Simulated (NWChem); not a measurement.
# AsH3 (arsine) at M06-2X/def2-SVPD

What is the vertical ionisation energy of AsH3 (arsine) at M06-2X/def2-SVPD? 

Program for the calculation: NWChem 7.3.0.

**What was measured.**

From NIST CCCBDB, for the gas: dipole moment 0.2 D.

How close the calculation comes is told below.

## 1. The structure to begin with

The species is AsH3 (4 atoms), meant as a singlet with charge 0. As SMILES, `[AsH3]`. The coordinates come from a PBE0-D4/def2-TZVP relaxation.

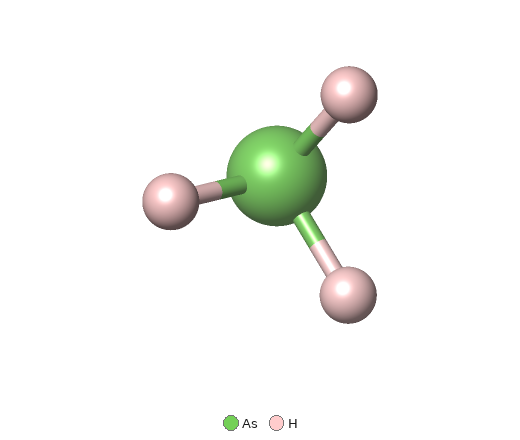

Viewed from a chosen angle; arsenic green, hydrogen pink.

## 2. The energy at M06-2X/def2-SVPD

input.nw

```
start input
title "AsH3"
memory total 2200 mb
geometry units angstrom noautosym nocenter noautoz
As      -0.215800       0.487600      -0.346000
H        0.349900       0.630300       1.059400
H       -1.068000      -0.705500       0.061100
H        0.933900      -0.412500      -0.774500
end
basis spherical bse
As library def2-SVPD
H library def2-SVPD
end
dft
xc m06-2x
grid fine
convergence energy 1e-08
iterations 100
mulliken
noprint "final vectors analysis"
end
task dft
```

The run is started by

```sh
$ nwchem input.nw > input.out
```

What it wrote:

```text
[...]
          Wavefunction type:  closed shell.
          No. of atoms     :     4
          No. of electrons :    36
[...]
          Charge           :     0
          Spin multiplicity:     1
[...]
          AO basis - number of functions:    62
[...]
              XC Information
              --------------
                       M06-2X Method XC Functional
                     Hartree-Fock (Exact) Exchange  0.540
                        M06-2X Exchange Functional  1.000
                      M06-2X Correlation Potential  1.000
[...]
 d= 0,ls=0.0,diis     1  -2237.3784628681 -2.27D+03  9.66D-03  8.98D-02     0.8
[...]
 d= 0,ls=0.0,diis     8  -2237.3864939985 -1.46D-09  6.34D-07  1.03D-10     5.0
         Total DFT energy =    -2237.386493998546
      One electron energy =    -3186.544826475641
           Coulomb energy =      998.218304142204
    Exchange-Corr. energy =      -84.213152147965
 Nuclear repulsion energy =       35.153180482855
[...]
      Total Density - Mulliken Population Analysis
     ---------------------------------------------
    Atom       Charge   Shell Charges
 -----------   ------   -------------------------------------------------------
    1 As  33    33.42   2.00  2.00  1.99  1.29  0.52  0.02  6.00  5.98  1.55  1.94  8.19  1.75  0.15  0.06
    2 H    1     0.86   0.71  0.12  0.01  0.02
    3 H    1     0.86   0.71  0.12  0.01  0.02
    4 H    1     0.86   0.71  0.12  0.01  0.02
[...]
```

Run time: 5.7 s. Hardware: 1 thread of Intel Xeon 6975P-C (Granite Rapids), shared host; peak memory 0.11 GiB.

## 3. The doublet cation, same level

input.nw

```
start input
memory stack 880 mb heap 220 mb global 1100 mb
charge 1

geometry noautosym nocenter noautoz
 As   -0.215800    0.487600   -0.346000
 H     0.349900    0.630300    1.059400
 H    -1.068000   -0.705500    0.061100
 H     0.933900   -0.412500   -0.774500
end

basis spherical bse
 * library def2-SVPD
end

dft
 xc m06-2x
 mult 2
 grid fine
 convergence energy 1e-08
 maxiter 100
 mulliken
 print low
end

task dft energy
```

The run is started by

```sh
$ nwchem input.nw > input.out
```

What it wrote:

```text
[...]
 d= 0,ls=0.0,diis     1  -2236.5762556249 -2.27D+03  4.46D-02  2.48D+00     1.1
[...]
 d= 0,ls=0.0,diis    11  -2237.0114094566 -7.42D-09  1.08D-06  3.40D-10     9.2
[...]
         Total DFT energy =    -2237.011409456562
      One electron energy =    -3174.698169394440
           Coulomb energy =      986.467351830032
    Exchange-Corr. energy =      -83.933772375010
 Nuclear repulsion energy =       35.153180482855
[...]
      Total Density - Mulliken Population Analysis
     ---------------------------------------------
    Atom       Charge   Shell Charges
 -----------   ------   -------------------------------------------------------
    1 As  33    32.99   2.00  2.00  1.99  1.30  0.31  0.01  6.00  5.98  1.54  1.71  8.19  1.76  0.14  0.07
    2 H    1     0.67   0.66  0.01  0.02 -0.02
    3 H    1     0.67   0.66  0.01  0.02 -0.02
    4 H    1     0.67   0.66  0.01  0.02 -0.02
[...]
      <S2> =      0.7528 (Exact =     0.7500)
[...]
```

It took 9.9 s on 1 thread of Intel Xeon 6975P-C (Granite Rapids), shared host; peak memory 0.11 GiB.

## 4. Outcome

At M06-2X/def2-SVPD:

| quantity | value |
| --- | --- |
| singlet AsH3: total energy | -2237.38649 Eh |
| singlet AsH3: dipole moment | 0.36 D |
| doublet cation: total energy | -2237.01141 Eh |
| doublet cation: ⟨S²⟩ | 0.753 |
| vertical ionisation energy (to the doublet cation) | 10.207 eV |

What this shows: The vertical ionisation energy comes to 10.21 eV (235 kcal/mol). At M06-2X/def2-SVPD: The measured dipole moment is 0.20 D (NIST CCCBDB); the computed value is 0.16 D (79 %) too high. Mulliken charges (doublet cation) run from +0.01 on As1 to +0.33 on H2; in a basis this large or diffuse they mean little.
